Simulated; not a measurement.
**ZrF: one candidate of a structure search**

Where does this trial cell of ZrF go when cell and atoms are let free?

Program: an electronic-structure code. Level of theory: DFT PBE+D3(BJ), scalar-relativistic, plane waves, PAW. These are calculated values, not measurements.

### 1 Starting point

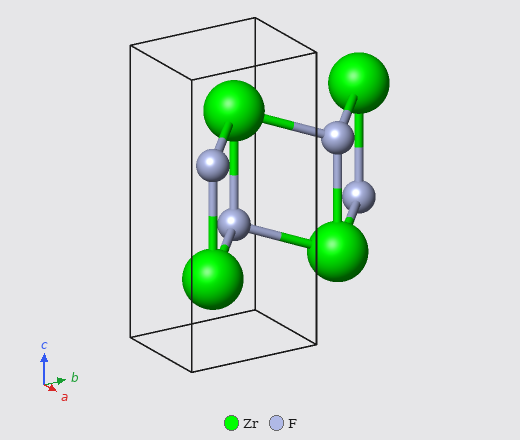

The starting structure, seen slightly off an axis (zirconium green, fluorine light blue). 1×2×1 cells are drawn.

As a file:

```cif
data_structure
_symmetry_space_group_name_H-M 'P-3m1'
_symmetry_Int_Tables_number 164
_cell_length_a 4.1673
_cell_length_b 4.1673
_cell_length_c 6.5443
_cell_angle_alpha 90.000
_cell_angle_beta 90.000
_cell_angle_gamma 120.000
_cell_volume 98.42
loop_
_atom_site_label
_atom_site_type_symbol
_atom_site_symmetry_multiplicity
_atom_site_Wyckoff_symbol
_atom_site_fract_x
_atom_site_fract_y
_atom_site_fract_z
_atom_site_occupancy
Zr1 Zr 2 d 0.66667 0.33333 0.24754 1
F1 F 2 d 0.66667 0.33333 0.63650 1
```

A structure generator made this guess: sheets of the BeP type stacked in turn (P-3m1, No. 164). Its size is a rough estimate.

### 2 A first look at the guess

input.yaml

```yaml
crystal:
  lattice:
    - [4.16726152, 0.0, 0.0]
    - [-2.08363076, 3.60895434, 0.0]
    - [0.0, 0.0, 6.54428683]
  atoms:
    - { symbol: Zr, position: [0.66666667, 0.33333333, 0.24754416] }
    - { symbol: Zr, position: [0.33333333, 0.66666667, 0.75245584] }
    - { symbol: F, position: [0.66666667, 0.33333333, 0.63650461] }
    - { symbol: F, position: [0.33333333, 0.66666667, 0.36349539] }
basis:
  ecutwfc: 420
kpoints:
  mp_grid: { grid: [6, 6, 4] }
hamiltonian:
  xc: pbe
  dispersion: d3bj
scf:
  occupations: { method: gaussian, width: 0.1 }
  lower_state_search: "off"
output:
  forces: true
  stress: true
  eigenvalues: true
```

Command:

```sh
$ dft run input.yaml --threads 1 --pin off --max-ram 2560MiB --backend cpu --events-out ev --progress --plain --runs-dir out
```

The log of the run, cut to the lines that bear on the results:

```text
Warning: RAYON_NUM_THREADS=1 ignored (pool sized by the plan → 1); use --threads N
[...]
Pseudopotentials: kind: paw
Pseudopotential: Zr, paw, valence charge 12, recommended cutoff 420 eV (normal), Zr.paw
Pseudopotential: F, paw, valence charge 7, recommended cutoff 420 eV (normal), F.paw
Functional definition: PBE
[...]
Crystal: 4 atoms, lattice volume = 98.423 Å³
Basis set: ecut = 420 eV, 1911 PW (Γ), exchange–correlation on 60×60×90 points (8 copies of the dense FFT grid, shifted against one another)
Bands: 23, of which v1, the nominal top of the filled ones, is band 19 counted from 1 (18 counted from 0)
Symmetry: 12 space group operations
Space group: P-3m1 (ITA 164), of the structure as read, at distance tolerance 4.6e-5 Å
[...]
SCF converged after 8 iterations
Free energy (F): -9983.388727 eV
[...]
E sigma→0 (E₀):  -9983.375573 eV
Entropy (-TS):   -0.026307 eV (-6.577 meV/atom)
Fermi energy:    7.313973 eV
[...]
--- Forces (eV/Å), atoms counted from 1 ---
  atom   1  Zr     0.00000000     0.00000000    -0.89710878
  atom   2  Zr     0.00000000    -0.00000000     0.89710878
  atom   3  F     -0.00000000    -0.00000000    -0.63728681
  atom   4  F      0.00000000     0.00000000     0.63728681
[...]
--- Stress (GPa, compression-positive) ---
      -17.901648       0.000000       0.000000
       -0.000000     -17.901648      -0.000000
       -0.000000      -0.000000     -15.310177
  P = ⅓ Tr σ = -17.0378 GPa (-170.378 kbar)
--- Band table (eV; the first three rows and the last of 24) ---
[... band rows left out ...]
[...]
```

It took 3.1 s on 1 thread of Arm Neoverse V1, shared host; peak memory 0.35 GiB.

From the probe: pressure -17.0 GPa, largest force 0.90 eV/Å, gap on this mesh none (metal). A guess like this is first relaxed loosely on the coarse mesh.

(Continued in part 2 of 4.)
